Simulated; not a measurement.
## KTaO3 (Pm-3m): gap on mesh against volume, fitted and tested on a withheld row

System: KTaO3 (Pm-3m), 3 O, 1 K and 1 Ta in the cell. From the study “KTaO3 (Pm-3m): zone-centre modes under pressure”.

Method: DFT PBE, scalar-relativistic, plane waves, PAW; PAW set soft_1. Settings shared by all rows: cutoff 420 eV, 8×8×8 k-mesh. Spin-orbit coupling is left out, which can matter for the heavy elements here. Only the zone centre was solved, so an instability at another wavevector cannot show here.

Each row is one cell with its response, relaxed at fixed volume as far as symmetry leaves anything free; energies are extrapolated to zero smearing, and E0 is that at rest; imaginary frequencies occur in the series; shape and atoms are relaxed in each cell where symmetry leaves them free.

Computed values, one withheld:

```
volume (Å³/atom)  gap on mesh (eV)
          11.722                 ?
          11.982            2.3585
          12.243            2.3115
          12.503            2.2644
          12.764            2.2172
          12.894            2.1944
          13.024            2.1710
          13.284            2.1242
          13.545            2.0777
          13.805            2.0319
```

**Question.** What gap on mesh should the row at volume = 11.722 Å³/atom hold? Fit a suitable law to the other rows.

**Law.** While the same band edges bound the gap, it moves smoothly with the deformation; a parabola in u = ln(V/12.894) holds the slope and its change. In symbols, E_g = c0 + c1 u + c2 u², with gap on mesh in eV.

**Fit.** Least squares on 9 rows gives c0 = 2.19413, c1 = -2.31262 and c2 = -0.965188.

```
volume (Å³/atom)          u  computed      fit  computed − fit
          11.982  -0.073357    2.3585  2.35858        -0.00008
          12.243  -0.051808    2.3115  2.31135         0.00015
          12.503  -0.030793    2.2644  2.26443        -0.00003
          12.764  -0.010133    2.2172  2.21747        -0.00027
          12.894          0    2.1944  2.19413         0.00027
          13.024   0.010032    2.1710  2.17083         0.00017
          13.284   0.029798    2.1242  2.12436        -0.00016
          13.545   0.049255    2.0777  2.07788        -0.00018
          13.805   0.068269    2.0319  2.03175         0.00015
```

The slope at u = 0 is -2.31 eV per unit of ln V, the volume deformation potential of the gap.

**Prediction.** At volume = 11.722 Å³/atom, u = -0.095295, so the law predicts 2.40575 eV. The computed value is 2.4045 eV, 0.00125 below the prediction (0.1 % of it). The row lies beyond the fitted rows, so this is an extrapolation. The miss is 7 times the rms residual of the fit, 0.00018.

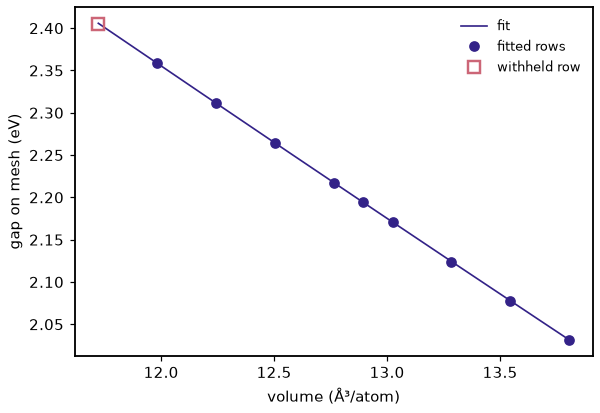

The rows, the fitted law and the withheld row.

Measured cost of this study's runs, whether or not they are used above (PBE, KTaO3, 5 atoms, k-mesh 8×8×8, cutoff 420 eV), all on 4 threads of Intel Xeon Platinum 8259CL at 2.50GHz (Skylake/Cascade Lake), shared host:

| run | runs | wall time |
| --- | --- | --- |
| cell relaxation | 2 | 3.7 to 8.7 s each |
| DFPT phonons and Raman tensors | 1 | 2.2 min |
| SCF | 9 | 1.1 to 1.8 s each |
| DFPT phonons | 9 | 55 to 69 s each |

[Logs are printed without paths, hosts, clocks, repeated set-up lines and the standing remarks that a program may print on its own settings, such as how far it seeks lower states.]

[Hosts, paths, dates, database ids (printed as entryN), source tags and the programs' standing remarks are cut or masked in the printed files.]
